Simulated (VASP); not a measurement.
# MgF2 (Sellaite): gap against volume and shear

Aim: follow the gap and pressure of MgF2 (Sellaite) through compression, expansion and shear. All runs use LDA. Left out of this account: 1 further run (fields: a reference on another mesh). The start is a cell from a database of measured crystal structures.

Main program and level: VASP 6.6.1; LDA; plane waves and PAW (Mg, F).

## Step 1: Starting point

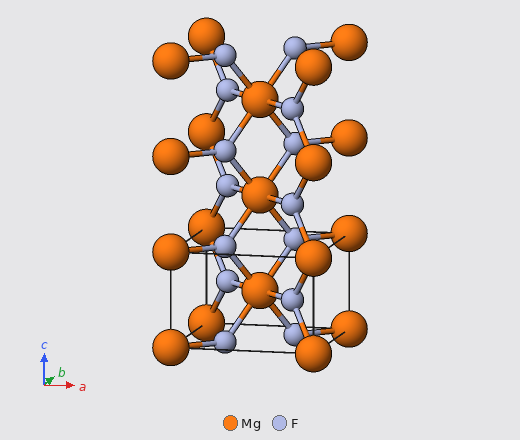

The cell as given, slightly off an axis (magnesium orange, fluorine light blue). 1×1×3 cells are drawn. Some periodic images of atoms are drawn too.

Coordinates:

```cif
data_structure
_symmetry_space_group_name_H-M 'P 1'
_symmetry_Int_Tables_number 1
_cell_length_a 4.6250
_cell_length_b 4.6250
_cell_length_c 3.0520
_cell_angle_alpha 90.000
_cell_angle_beta 90.000
_cell_angle_gamma 90.000
_cell_volume 65.28
loop_
_atom_site_label
_atom_site_type_symbol
_atom_site_fract_x
_atom_site_fract_y
_atom_site_fract_z
_atom_site_occupancy
Mg1 Mg 0.00000 0.00000 0.00000 1
Mg2 Mg 0.50000 0.50000 0.50000 1
F3 F 0.30300 0.30300 0.00000 1
F4 F 0.19700 0.80300 0.50000 1
F5 F 0.69700 0.69700 0.00000 1
F6 F 0.80300 0.19700 0.50000 1
```

## Step 2: Bands, cell as listed

The mesh alone shows little of the dispersion and can miss band extrema, so KPOINTS_OPT adds a path through the symmetry points after the self-consistent cycle. LDA, the lowest rung, knows the local density alone.

The input, INCAR:

```
SYSTEM = MgF2
PREC = Accurate
ENCUT = 520
EDIFF = 1E-06
NELM = 100
ISMEAR = -1
SIGMA = 0.05
LREAL = .FALSE.
ALGO = Normal
GGA = CA
NBANDS = 32
LORBIT = 11
LWAVE = .FALSE.
LCHARG = .FALSE.
KPAR = 4
```

The input, POSCAR:

```
MgF2
1.0
    4.6250000000      0.0000000000      0.0000000000
    0.0000000000      4.6250000000      0.0000000000
    0.0000000000      0.0000000000      3.0520000000
Mg F
2 4
Direct
    0.0000000000      0.0000000000      0.0000000000
    0.5000000000      0.5000000000      0.5000000000
    0.3030000000      0.3030000000      0.0000000000
    0.1970000000      0.8030000000      0.5000000000
    0.6970000000      0.6970000000      0.0000000000
    0.8030000000      0.1970000000      0.5000000000
```

The input, KPOINTS:

```
Automatic mesh
0
Gamma
5 5 8
0 0 0
```

The input, KPOINTS_OPT:

```
Line mode
16
Line-mode
Reciprocal
  0.00000000   0.00000000   0.00000000 GAMMA
  0.00000000   0.50000000   0.00000000 X

  0.00000000   0.50000000   0.00000000 X
  0.50000000   0.50000000   0.00000000 M

  0.50000000   0.50000000   0.00000000 M
  0.00000000   0.00000000   0.00000000 GAMMA

  0.00000000   0.00000000   0.00000000 GAMMA
  0.00000000   0.00000000   0.50000000 Z

  0.00000000   0.00000000   0.50000000 Z
  0.00000000   0.50000000   0.50000000 R

  0.00000000   0.50000000   0.50000000 R
  0.50000000   0.50000000   0.50000000 A

  0.50000000   0.50000000   0.50000000 A
  0.00000000   0.00000000   0.50000000 Z

  0.00000000   0.50000000   0.00000000 X
  0.00000000   0.50000000   0.50000000 R

  0.50000000   0.50000000   0.00000000 M
  0.50000000   0.50000000   0.50000000 A
```

PAW data sets: Mg and F (LDA family, release 64).

Started as:

```
$ mpirun -np 4 vasp_std
```

Log:

```text
[banner, memory and clock lines left out]
running    4 mpi-ranks, on    1 nodes
 distrk:  each k-point on    1 cores,    4 groups
 distr:  one band on    1 cores,    1 groups

 POSCAR found type information on POSCAR MgF
 POSCAR found :  2 types and       6 ions
 LDA part: xc-table for (Slater(with rela. corr.)+CA(PZ))
 , standard interpolation
 POSCAR, INCAR and KPOINTS ok, starting setup
 FFT: planning ... GRIDC
 FFT: planning ... GRID_SOFT
 FFT: planning ... GRID
 WAVECAR not read
 entering main loop
       N       E                     dE             d eps       ncg     rms          rms(c)
DAV:   1     0.134998175800E+03    0.13500E+03   -0.17297E+04  2072   0.939E+02
DAV:   2    -0.318242942534E+02   -0.16682E+03   -0.16176E+03  2304   0.239E+02
DAV:   3    -0.375325473675E+02   -0.57083E+01   -0.56876E+01  2320   0.389E+01
DAV:   4    -0.375581224049E+02   -0.25575E-01   -0.25574E-01  2088   0.294E+00
DAV:   5    -0.375582417435E+02   -0.11934E-03   -0.11934E-03  2320   0.185E-01    0.947E+00
DAV:   6    -0.350977874783E+02    0.24605E+01   -0.57193E+00  2080   0.152E+01    0.287E+00
DAV:   7    -0.350457489956E+02    0.52038E-01   -0.60323E-02  2064   0.137E+00    0.179E+00
DAV:   8    -0.350163698780E+02    0.29379E-01   -0.37938E-02  2200   0.154E+00    0.227E-01
DAV:   9    -0.350160867163E+02    0.28316E-03   -0.37988E-04  2216   0.125E-01    0.132E-01
DAV:  10    -0.350160698199E+02    0.16896E-04   -0.17105E-04  2200   0.829E-02    0.184E-02
DAV:  11    -0.350160657910E+02    0.40289E-05   -0.12206E-05  2256   0.239E-02    0.441E-03
DAV:  12    -0.350160657859E+02    0.50868E-08   -0.16108E-07  1368   0.344E-03
   1 F= -.35016066E+02 E0= -.35016066E+02  d E =-.212234E-10
 Start KPOINTS_OPT (optional k-point list driver)
k-point batch [1-30\144]
       N       E                     dE             ncg
DAV:   1    -0.199547837879E+04   -0.15709E+05     2008
DAV:   2    -0.722031306819E+04   -0.52248E+04     2304
DAV:   3    -0.741434030290E+04   -0.19403E+03     2384
DAV:   4    -0.741520218448E+04   -0.86188E+00     2000
DAV:   5    -0.741520606781E+04   -0.38833E-02     2312
DAV:   6    -0.741520608934E+04   -0.21524E-04     2008
DAV:   7    -0.741520608947E+04   -0.13016E-06     1840
[...]
k-point batch [121-144\144]
       N       E                     dE             ncg
DAV:   1     0.209269080283E+04   -0.28462E+05     1640
DAV:   2    -0.188442402636E+04   -0.39771E+04     1872
DAV:   3    -0.203180421932E+04   -0.14738E+03     1856
DAV:   4    -0.203249235448E+04   -0.68814E+00     1640
DAV:   5    -0.203249552701E+04   -0.31725E-02     1824
DAV:   6    -0.203249554490E+04   -0.17896E-04     1640
DAV:   7    -0.203249554502E+04   -0.11840E-06     1432
```

Elapsed: 17 s, on 4 MPI ranks of AMD EPYC 9R45, shared host; peak memory 0.83 GiB.

Lines that name or quote the potential files are left out of all logs, and their timing lines are given in words.

From OUTCAR (step 2):

```text
ion  position               nearest neighbor table
   1  0.000  0.000  0.000-   3 1.98   5 1.98   4 2.00   6 2.00   4 2.00   6 2.00   2 3.61   2 3.61
                             2 3.61   2 3.61   2 3.61   2 3.61   2 3.61   2 3.61
   2  0.500  0.500  0.500-   4 1.98   6 1.98   5 2.00   3 2.00   3 2.00   5 2.00   1 3.61   1 3.61
                             1 3.61   1 3.61   1 3.61   1 3.61   1 3.61   1 3.61
   3  0.303  0.303  0.000-   1 1.98   2 2.00   2 2.00
   4  0.197  0.803  0.500-   2 1.98   1 2.00   1 2.00
   5  0.697  0.697  0.000-   1 1.98   2 2.00   2 2.00
   6  0.803  0.197  0.500-   2 1.98   1 2.00   1 2.00

  LATTYP: Found a simple tetragonal cell.
 ALAT       =     4.6250000000
 C/A-ratio  =     0.6598918919

 Subroutine GETGRP returns: Found 16 space group operations
 (whereof  8 operations were pure point group operations)

The static configuration has the point symmetry D_2h.
 The point group associated with its full space group is D_4h.

 Found     30 irreducible k-points:

   k-points           NKPTS =     30   k-points in BZ     NKDIM =     30   number of bands    NBANDS=     32

   dimension x,y,z NGX =    36 NGY =   36 NGZ =   24
   dimension x,y,z NGXF=    72 NGYF=   72 NGZF=   48

   ENCUT  =  520.0 eV  38.22 Ry    6.18 a.u.   8.60  8.60  5.67*2*pi/ulx,y,z

   NELECT =      32.0000    total number of electrons

 k-points in reciprocal lattice and weights: Automatic mesh
   0.00000000  0.00000000  0.00000000       0.005
   0.20000000  0.00000000  0.00000000       0.020
   0.40000000  0.00000000  0.00000000       0.020
   0.20000000  0.20000000  0.00000000       0.020
   0.40000000  0.20000000  0.00000000       0.040
   0.40000000  0.40000000  0.00000000       0.020
   0.00000000  0.00000000  0.12500000       0.010
   0.20000000  0.00000000  0.12500000       0.040
   0.40000000  0.00000000  0.12500000       0.040
[...]
0.40000000  0.20000000  0.50000000       0.040
   0.40000000  0.40000000  0.50000000       0.020

 average (electrostatic) potential at core
       1 -38.1361       2 -38.1361       3 -77.4080       4 -77.4080       5 -77.4080
       6 -77.4080

 E-fermi :  -0.5322

 k-point     1 :       0.0000    0.0000    0.0000
  band No.  band energies     occupation
    ...
     12      -2.8404      2.00000
     13      -2.3312      2.00000
     14      -1.9159      2.00000
     15      -1.9159      2.00000
     16      -1.5877      2.00000
     17       5.1656      0.00000
     18      10.2367      0.00000
     19      10.2367      0.00000
     20      11.6692      0.00000
     21      12.4294      0.00000
    ...

 k-point     2 :       0.2000    0.0000    0.0000
  band No.  band energies     occupation
    ...
     12      -2.7926      2.00000
     13      -2.3802      2.00000
     14      -2.2709      2.00000
     15      -1.9457      2.00000
     16      -1.6877      2.00000
     17       5.6627      0.00000
     18       9.5869      0.00000
     19      10.4874      0.00000
     20      11.8040      0.00000
     21      12.8208      0.00000
    ...

 k-point     3 :       0.4000    0.0000    0.0000
  band No.  band energies     occupation
    ...
     12      -2.9509      2.00000
     13      -2.6665      2.00000
     14      -2.5087      2.00000
     15      -1.9929      2.00000
     16      -1.9056      2.00000
     17       6.8606      0.00000
     18       8.2915      0.00000
     19      11.1280      0.00000
     20      11.7220      0.00000
     21      13.3789      0.00000
    ...

  Total       -2.5227018     -2.5227018     -2.5770538      0.0000000      0.0000000      0.0000000
  in kB      -61.9110955    -61.9110955    -63.2449816      0.0000000      0.0000000      0.0000000
  external PRESSURE =     -62.3557242 kB  Pullay stress =       0.0000000 kB

  energy-cutoff  :      520.00
  volume of cell :       65.28
      direct lattice vectors                 reciprocal lattice vectors
     4.625000000  0.000000000  0.000000000     0.216216216  0.000000000  0.000000000
     0.000000000  4.625000000  0.000000000     0.000000000  0.216216216  0.000000000
     0.000000000  0.000000000  3.052000000     0.000000000  0.000000000  0.327653997

 POSITION                                       TOTAL-FORCE (eV/Angst)
 -----------------------------------------------------------------------------------
      0.00000      0.00000      0.00000         0.000000     -0.000000      0.000000
      2.31250      2.31250      1.52600         0.000000     -0.000000      0.000000
      1.40137      1.40137      0.00000         0.030995      0.030995     -0.000000
      0.91113      3.71387      1.52600        -0.030995      0.030995     -0.000000
      3.22363      3.22363      0.00000        -0.030995     -0.030995      0.000000
      3.71387      0.91113      1.52600         0.030995     -0.030995      0.000000
 -----------------------------------------------------------------------------------
    total drift:                                0.000000     -0.000000     -0.000000

  FREE ENERGIE OF THE ION-ELECTRON SYSTEM (eV)
  ---------------------------------------------------
  free  energy   TOTEN  =       -35.0160657859 eV

  energy  without entropy=      -35.0160657859  energy(sigma->0) =      -35.01606579

 total charge
# of ion       s       p       d       tot
------------------------------------------
    1        0.131   0.167   0.078   0.376
    2        0.131   0.167   0.078   0.376
    3        1.721   4.403   0.000   6.124
    4        1.721   4.403   0.000   6.124
    5        1.721   4.403   0.000   6.124
    6        1.721   4.403   0.000   6.124
--------------------------------------------------
tot          7.147  17.946   0.156  25.249

[... 3 further parts left out ...]
```

At this level the cell is under a tension of 6.2 GPa, so at these settings it is away from equilibrium.

Numbers from this step:

```
SCF cycles                        : 12
electrons                         : 32
bands                             : 32
irreducible k-points              : 30
symmetry operations               : 16
free energy (TOTEN)               : -35.02 eV
Fermi energy                      : -0.5322 eV
pressure                          : -6.236 GPa
metallic                          : no
least gap on mesh and path        : 6.753 eV
least direct gap on mesh and path : 6.753 eV
valence top at k                  : 0, 0, 0
conduction bottom at k            : 0, 0, 0
least direct gap at k             : 0, 0, 0
```

Electronic bands along the path, in eV, zero at the valence-band top; v1 is the highest filled band, c1 the lowest empty one:

```csv
point,v4,v3,v2,v1,c1,c2,c3,c4
Γ,-0.74,-0.33,-0.33,0.00,6.75,11.82,11.82,13.26
X,-1.00,-1.00,-0.39,-0.39,9.16,9.16,13.06,13.06
M,-0.98,-0.98,-0.80,-0.80,10.86,10.86,10.92,10.92
Γ,-0.74,-0.33,-0.33,0.00,6.75,11.82,11.82,13.26
Z,-1.19,-1.19,-0.88,-0.88,11.47,11.47,14.51,14.51
R,-0.76,-0.76,-0.68,-0.68,12.35,12.35,13.07,13.07
A,-0.62,-0.62,-0.49,-0.49,12.89,12.89,12.90,12.90
Z,-1.19,-1.19,-0.88,-0.88,11.47,11.47,14.51,14.51
jump to X,-1.00,-1.00,-0.39,-0.39,9.16,9.16,13.06,13.06
R,-0.76,-0.76,-0.68,-0.68,12.35,12.35,13.07,13.07
jump to M,-0.98,-0.98,-0.80,-0.80,10.86,10.86,10.92,10.92
A,-0.62,-0.62,-0.49,-0.49,12.89,12.89,12.90,12.90
```

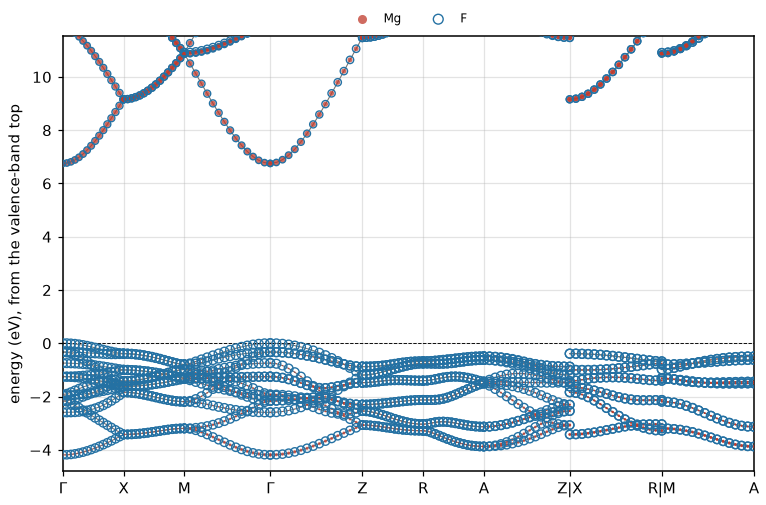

Electronic bands along the path; dots are coloured as in the legend, and their area grows with the weight.

The gap is 6.75 eV, direct at Γ.

(Part 1 of 4 ends here.)

[Lines on the potential files, build, host, timing and source positions are cut from VASP's logs without a mark.]

[Logs are printed without paths, hosts, clocks, repeated set-up lines and the standing remarks that a program may print on its own settings, such as how far it seeks lower states.]

[Hosts, paths, dates, database ids (printed as entryN), source tags and the programs' standing remarks are cut or masked in the printed files.]

[A measured line is paired with the nearest computed mode of its activity, which favours agreement.]

[In band tables of VASP the shares of atoms and orbitals are scaled to a sum of 1 inside the atoms' spheres.]
